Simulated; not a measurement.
## SnSb: a changed input and its effect

System: SnSb (Fm-3m, 2 atoms in the cell).
Method of the first run: Kohn-Sham DFT of a periodic cell, PBE, all-electron LAPW, inner shells corrected to Dirac's equation, spin-polarised.

The structure derives from an entry of the Crystallography Open Database. Text and figures count atoms from 1; the logs count them from 0 in places.

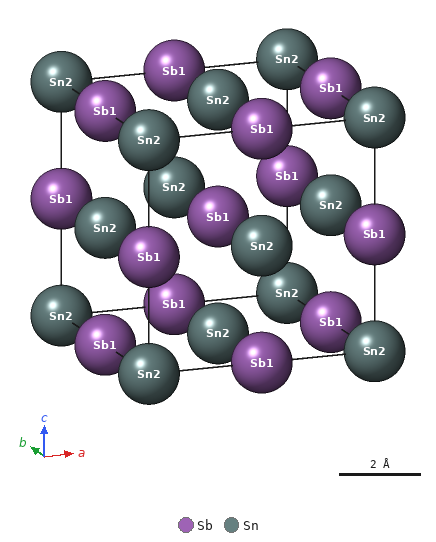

**Figure 1.** The input geometry (spheres-only view of the cell 4 times as large as that of the calculation, set on its symmetry axes, seen slightly off an axis; atoms are numbered from 1 in the order of the input).

**The input, the first run**
```yaml
crystal:
  lattice:
    - [0.0, 3.0024314232, 3.0024314232]
    - [3.0024314232, 0.0, 3.0024314232]
    - [3.0024314232, 3.0024314232, 0.0]
  atoms:
    - { symbol: Sb, position: [0.5, 0.5, 0.5] }
    - { symbol: Sn, position: [0.0, 0.0, 0.0] }
kpoints:
  mp_grid: { grid: [8, 8, 8] }
scf:
  occupations: { method: gaussian, width: 0.05 }
hamiltonian:
  xc: pbe
  pseudopotentials:
    kind: all_electron
    lapw: { basis_error: 0.002 }
    dirac_shells: { Sb: ["3p", "3d"], Sn: ["3p", "3d"] }
magnetization:
  spin_polarized: true
  initial_magnetization: 0.0
  spin_locking: { lock_magnetization: hard }
output:
  forces: true
  stress: true
  eigenvalues: true
```

Launched with:
```bash
dft run input.yaml --threads 1 --pin off --max-ram 2560MiB --backend cpu --events-out ev --progress --plain --runs-dir out
```

Hardware: 1 thread of Arm Neoverse V1, 24 GiB of memory available, shared host.

**Output, shortened to warnings, some set-up lines, iterations and results (the first run)**
```
Basis set: ecut = 196.5470448041521 eV, 331 PW (Γ), exchange–correlation at level 2
Symmetry: 48 space group operations
k-points: 29 of 512
Initial density: superposition of atomic densities (chi_scale 0.1, normalization cell, long waves kept (reshape's long-wave potential 0.00 eV rms))
[...]
SCF iter   1: F=—  HF=-344559.287783 eV  |F-HF|=—  |Δ(HF+E_count)|=         —  Δρ=5.47e-3 (↑5.47e-3 ↓5.47e-3)  dr2=6.63e-2  dr2_m=0.00e0  M=0.000 μB ∫|m|=0.000 μB  β_m=0.30  …
SCF iter   2: F=—  HF=-344559.277375 eV  |F-HF|=—  |Δ(HF+E_count)|=   1.04e-2  Δρ=3.71e-3 (↑3.71e-3 ↓3.71e-3)  dr2=2.64e-2  dr2_m=0.00e0  M=0.000 μB ∫|m|=0.000 μB  β_m=0.48  …
SCF iter   3: F=—  HF=-344559.280548 eV  |F-HF|=—  |Δ(HF+E_count)|=   3.17e-3  Δρ=1.11e-3 (↑1.11e-3 ↓1.11e-3)  dr2=2.51e-3  dr2_m=0.00e0  M=0.000 μB ∫|m|=0.000 μB  β_m=0.55  …
SCF iter   4: F=—  HF=-344559.281234 eV  |F-HF|=—  |Δ(HF+E_count)|=   6.86e-4  Δρ=1.10e-4 (↑1.10e-4 ↓1.10e-4)  dr2=4.08e-5  dr2_m=0.00e0  M=0.000 μB ∫|m|=0.000 μB  β_m=0.55  …
SCF iter   5: F=—  HF=-344559.281230 eV  |F-HF|=—  |Δ(HF+E_count)|=   3.82e-6  Δρ=2.16e-5 (↑2.16e-5 ↓2.16e-5)  dr2=1.44e-6  dr2_m=0.00e0  M=0.000 μB ∫|m|=0.000 μB  β_m=0.58  …
SCF iter   6: F=—  HF=-344559.281231 eV  |F-HF|=—  |Δ(HF+E_count)|=   1.12e-6  Δρ=6.49e-6 (↑6.49e-6 ↓6.49e-6)  dr2=7.11e-8  dr2_m=0.00e0  M=0.000 μB ∫|m|=0.000 μB  β_m=0.65  …
SCF iter   7: F=-344559.281231 eV  HF=-344559.281231 eV  |F-HF|=1.40e-8  |Δ(HF+E_count)|=   2.18e-7  Δρ=1.73e-6 (↑1.73e-6 ↓1.73e-6)  dr2=4.40e-9  dr2_m=0.00e0  M=0.000 μB …
SCF 1 converged in 7 iterations: F = -344559.281231 eV  dr2 = 4.40e-9
SCF converged after 7 iterations
Stability checked in part: among states of this total moment a probe did not find this state unstable; a lower state of another moment was not looked for (fixed_total_moment; see scf.lower_state_search)
Magnetization: 0.0000 μB (22.5000 up, 22.5000 down)
Absolute magnetization: 0.0000 μB (∫|ρ↑−ρ↓|)
Spin contamination: 0.0000 ħ² per cell (⟨S²⟩ above its minimum at these occupations)
Per-site moments (μB) at R_I (Å): [(0.0, 1.4949800594656424), (0.0, 1.5074513189946432)]
Free energy (F): -344559.281231 eV
Harris-Foulkes:  -344559.281231 eV  (|F-HF|=1.40e-8)
Internal energy: -344559.281229 eV  (E = F + TS)
E sigma→0 (E₀):  -344559.281230 eV
Entropy (-TS):   -0.000002 eV (-0.001 meV/atom)
Fermi energy:    13.896592 (↑ 13.896592, ↓ 13.896592) eV
--- Per-component energies (eV) ---
  E_band       = -1560.049970
  E_kinetic    = 363179.042310
  E_xc         = -9147.505336
  E_electrostatic = -698590.818203  (all electrons and nuclei)
  E_smearing   = -0.000002  (= −TS)
  E_closure    = 0.000000  (closes the sum)
  E_atoms      = -344551.427575  (free atoms, spherical and without spin; not in F)
  Σ components = -344559.281231   (vs F -344559.281231, Δ=0.00e0)
  Basis errors (estimates in eV, not in F): energy 6.7e-4 per atom: plane waves 6.2e-4 (3.5e-4 summed), levels above the bands 0.0e0, relativity 6.7e-8, radial functions 4.7e-5, core shells 4.0e-9; eigenvalues (radial functions only) 4.9e-6; not estimated: angular momenta, meshes, grids; target …
--- Forces (eV/Å), atoms counted from 1 ---
  atom   1  Sb     0.00000000    -0.00000000    -0.00000000
  atom   2  Sn    -0.00000000    -0.00000000     0.00000000
  max |Σ_I F_I| component: 9.90e-31 eV/Å
--- Stress (GPa, compression-positive) ---
        5.774189      -0.000000       0.000000
       -0.000000       5.774189       0.000000
        0.000000       0.000000       5.774189
  P = ⅓ Tr σ = 5.7742 GPa (57.742 kbar)
```

For the second run the input was changed thus:
```diff
-    - [0.0, 3.0024314232, 3.0024314232]
-    - [3.0024314232, 0.0, 3.0024314232]
-    - [3.0024314232, 3.0024314232, 0.0]
+    - [0.0, 3.1251133007, 3.1251133007]
+    - [3.1251133007, 0.0, 3.1251133007]
+    - [3.1251133007, 3.1251133007, 0.0]
```

Predict how the results change.

The total moment is fixed by the input in the first run and the second run, so the state need not be the lowest. With the same functional and potentials, the second run lies 38.1 meV per atom lower. The pressure goes from 5.77 to −1.38 GPa. The volume per atom goes from 27.07 to 30.52 Å³. The number of SCF iterations is the same.

**Output, shortened to warnings, some set-up lines, iterations and results (the second run)**
```
Basis set: ecut = 176.54320356607676 eV, 331 PW (Γ), exchange–correlation at level 2
Symmetry: 48 space group operations
k-points: 29 of 512
Initial density: superposition of atomic densities (chi_scale 0.1, normalization cell, long waves kept (reshape's long-wave potential 0.00 eV rms))
[...]
SCF iter   1: F=—  HF=-344559.364981 eV  |F-HF|=—  |Δ(HF+E_count)|=         —  Δρ=4.65e-3 (↑4.65e-3 ↓4.65e-3)  dr2=6.17e-2  dr2_m=0.00e0  M=0.000 μB ∫|m|=0.000 μB  β_m=0.30  …
SCF iter   2: F=—  HF=-344559.353107 eV  |F-HF|=—  |Δ(HF+E_count)|=   1.19e-2  Δρ=3.04e-3 (↑3.04e-3 ↓3.04e-3)  dr2=2.02e-2  dr2_m=0.00e0  M=0.000 μB ∫|m|=0.000 μB  β_m=0.45  …
SCF iter   3: F=—  HF=-344559.356326 eV  |F-HF|=—  |Δ(HF+E_count)|=   3.22e-3  Δρ=1.13e-3 (↑1.13e-3 ↓1.13e-3)  dr2=2.88e-3  dr2_m=0.00e0  M=0.000 μB ∫|m|=0.000 μB  β_m=0.54  …
SCF iter   4: F=—  HF=-344559.357449 eV  |F-HF|=—  |Δ(HF+E_count)|=   1.12e-3  Δρ=1.37e-4 (↑1.37e-4 ↓1.37e-4)  dr2=6.60e-5  dr2_m=0.00e0  M=0.000 μB ∫|m|=0.000 μB  β_m=0.54  …
SCF iter   5: F=—  HF=-344559.357452 eV  |F-HF|=—  |Δ(HF+E_count)|=   3.61e-6  Δρ=2.41e-5 (↑2.41e-5 ↓2.41e-5)  dr2=2.41e-6  dr2_m=0.00e0  M=0.000 μB ∫|m|=0.000 μB  β_m=0.59  …
SCF iter   6: F=—  HF=-344559.357453 eV  |F-HF|=—  |Δ(HF+E_count)|=   9.92e-7  Δρ=5.25e-6 (↑5.25e-6 ↓5.25e-6)  dr2=6.94e-8  dr2_m=0.00e0  M=0.000 μB ∫|m|=0.000 μB  β_m=0.62  …
SCF iter   7: F=-344559.357453 eV  HF=-344559.357453 eV  |F-HF|=2.19e-8  |Δ(HF+E_count)|=   1.72e-7  Δρ=1.84e-6 (↑1.84e-6 ↓1.84e-6)  dr2=6.40e-9  dr2_m=0.00e0  M=0.000 μB …
SCF 1 converged in 7 iterations: F = -344559.357453 eV  dr2 = 6.40e-9
SCF converged after 7 iterations
Stability checked in part: among states of this total moment a probe did not find this state unstable; a lower state of another moment was not looked for (fixed_total_moment; see scf.lower_state_search)
Magnetization: 0.0000 μB (22.5000 up, 22.5000 down)
Absolute magnetization: 0.0000 μB (∫|ρ↑−ρ↓|)
Spin contamination: 0.0000 ħ² per cell (⟨S²⟩ above its minimum at these occupations)
Per-site moments (μB) at R_I (Å): [(0.0, 1.5547605567066631), (0.0, 1.57035269742552)]
Free energy (F): -344559.357453 eV
Harris-Foulkes:  -344559.357453 eV  (|F-HF|=2.19e-8)
Internal energy: -344559.356719 eV  (E = F + TS)
E sigma→0 (E₀):  -344559.357086 eV
Entropy (-TS):   -0.000734 eV (-0.367 meV/atom)
Fermi energy:    11.713117 (↑ 11.713117, ↓ 11.713117) eV
--- Per-component energies (eV) ---
  E_band       = -1649.878007
  E_kinetic    = 363171.930214
  E_xc         = -9145.521153
  E_electrostatic = -698585.765781  (all electrons and nuclei)
  E_smearing   = -0.000734  (= −TS)
  E_closure    = 0.000000  (closes the sum)
  E_atoms      = -344551.427575  (free atoms, spherical and without spin; not in F)
  Σ components = -344559.357453   (vs F -344559.357453, Δ=0.00e0)
  Basis errors (estimates in eV, not in F): energy 6.5e-4 per atom: plane waves 6.1e-4 (3.4e-4 summed), levels above the bands 0.0e0, relativity 1.0e-7, radial functions 3.9e-5, core shells 9.9e-10; eigenvalues (radial functions only) 4.2e-6; not estimated: angular momenta, meshes, grids; target …
--- Forces (eV/Å), atoms counted from 1 ---
  atom   1  Sb     0.00000000    -0.00000000    -0.00000000
  atom   2  Sn    -0.00000000     0.00000000    -0.00000000
  max |Σ_I F_I| component: 1.12e-30 eV/Å
--- Stress (GPa, compression-positive) ---
       -1.375392      -0.000000       0.000000
       -0.000000      -1.375392       0.000000
        0.000000       0.000000      -1.375392
  P = ⅓ Tr σ = -1.3754 GPa (-13.754 kbar)
```

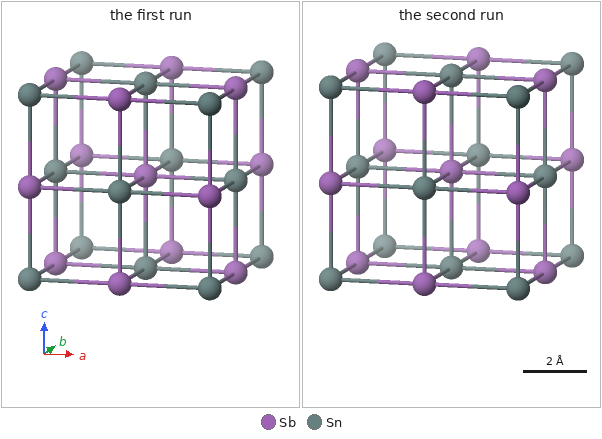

**Figure 2.** The two input geometries at one scale (ball-and-stick view of the cell 4 times as large as that of the calculation, set on its symmetry axes, seen slightly off an axis). The atoms keep their places relative to the cell (all moves are under 0.005 Å). The volume changes by +12.8 %, with a = b = c 6.005 → 6.250 Å (+4.1 %). Among the contacts that change: Sb–Sn 3.002 → 3.125 Å.

**The two runs side by side**

| quantity | the first run | the second run |
| --- | --- | --- |
| outcome | converged | converged |
| free energy per atom (eV) | −172279.6406 | −172279.6787 |
| gap on the mesh (eV) | 0.00 | 0.00 |
| net moment of the cell (μB) | 0.00 | 0.00 |
| absolute moment of the cell (μB) | 0.00 | 0.00 |
| pressure (GPa) | 5.77 | −1.38 |
| volume per atom (Å³) | 27.07 | 30.52 |
| largest force (eV/Å) | 0.000 | 0.000 |
| SCF iterations | 7 | 7 |
| irreducible k-points | 29 | 29 |
| plane waves at Γ | 331 | 331 |
| wall time (shared host) | 24 s | 22 s |

For the first run: The cell is under a pressure of 5.8 GPa at this level, so it is not at its equilibrium volume.
